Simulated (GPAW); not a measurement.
# GaAs: electron bands

GaAs, hexagonal, space group P6₃mc (No. 186); a = 3.994 Å and c = 6.586 Å. These bands were taken from an LDA calculation by GPAW (a plane-wave cutoff of 450 eV). Dots are the computed points. Zero is the top of the valence band.

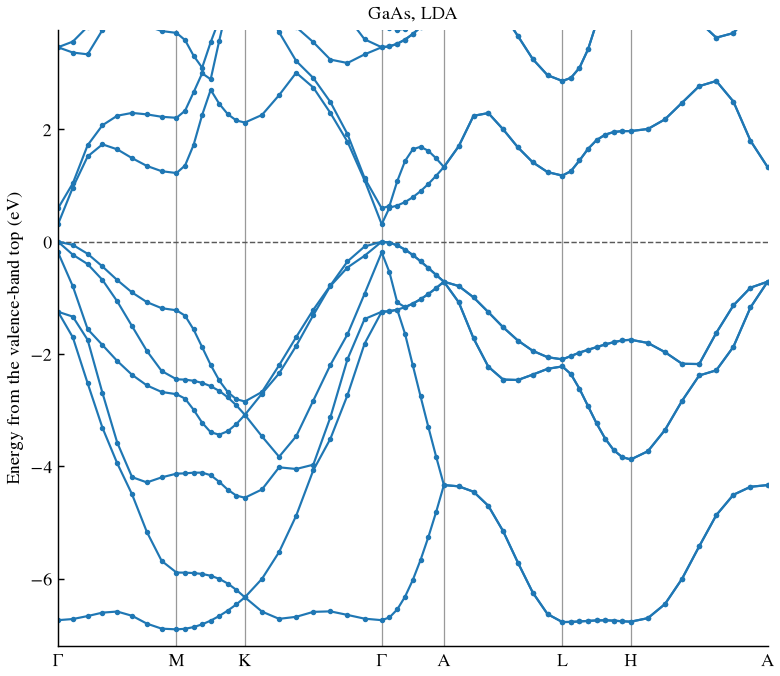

Both band edges lie at Γ on this path. The smallest gap on the path, 0.31 eV, is a vertical one to within 0.01 eV. The top valence bands (6 of them) reach down to −6.9 eV. Gaps from LDA tend to fall short of measured ones, often by a third or more. Spin–orbit coupling isn't included.

Measured cost of this study's runs, whether or not they are used above (GPAW, LDA, GaAs, 4 atoms, cutoff 450 eV), all on 4 MPI ranks of Arm Neoverse V1, shared host:

| run | k-mesh | wall time |
| --- | --- | --- |
| SCF | 6×6×4 | 5.5 s |
| bands | – | 9 s |

Each time is that of one step. Some steps read the files of earlier runs, which need not all be listed here.
